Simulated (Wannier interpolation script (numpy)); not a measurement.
# The intrinsic spin Hall effect of RuSi

RuSi, cubic, space group Pm3̄m (No. 221), with a = 2.916 Å. The sum runs over 85 × 85 × 85 k-points of a Wannier model, built from a PBE run with spin–orbit coupling in Quantum ESPRESSO on 5 × 5 × 5 points, with Fermi occupations at 300 K. σ^z_xy is the flow along x of spin along z, driven by a field along y. Values are in (ħ/e) S/cm and double in the other common unit, ħ/2e. In this cubic crystal one number holds for every such set of perpendicular axes, up to the sign.

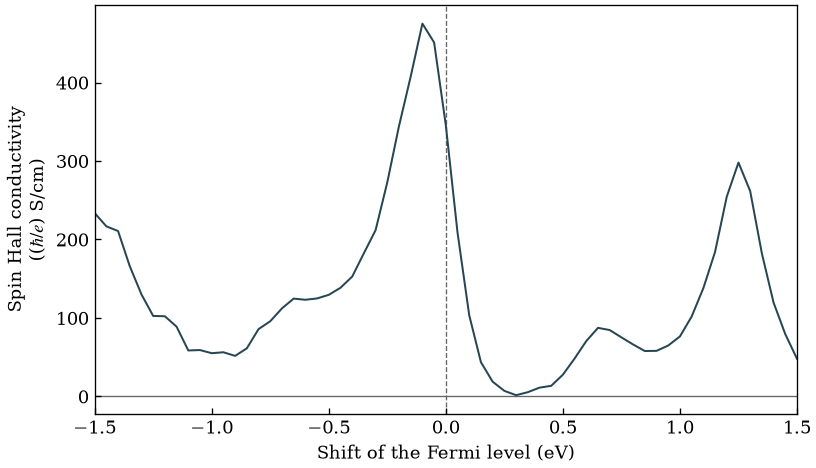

At the Fermi level the spin Hall conductivity is 346 (ħ/e) S/cm. It is sensitive to the filling: within 0.1 eV to either side it ranges from 103 to 475 (ħ/e) S/cm. It keeps its sign over the range shown. Other potentials or Wannier functions can move such values by a tenth or more. Small kinks in the curve can come from the finite mesh. The horizontal axis shifts the Fermi level through fixed bands, a rough stand-in for doping or alloying. This is the intrinsic part alone; skew scattering and side jump are left out. The structure is taken as given: this run doesn't tell whether it is the form that the compound takes at room conditions.

Unless a measurement is named, the values are calculated.

Wall times in the study that this comes from, which may hold more runs than are used here (PBE, spin-orbit, SiRu, 2 atoms, cutoff 966 eV), on shared hosts:

| program | run | k-mesh | hardware | wall time |
| --- | --- | --- | --- | --- |
| Quantum ESPRESSO's pw.x | SCF | 7×7×7 | 4 MPI ranks of Arm Neoverse V2 | 7 s |
| Quantum ESPRESSO's pw.x | states at fixed density | 5×5×5 | 4 MPI ranks of Arm Neoverse V2 | 75 s |
| Wannier interpolation script | sums over meshes up to 85×85×85 | 5×5×5 | 4 threads of Arm Neoverse V2 | 16 s |

Each time is that of one step. Some steps read the files of earlier runs, which need not all be listed here.
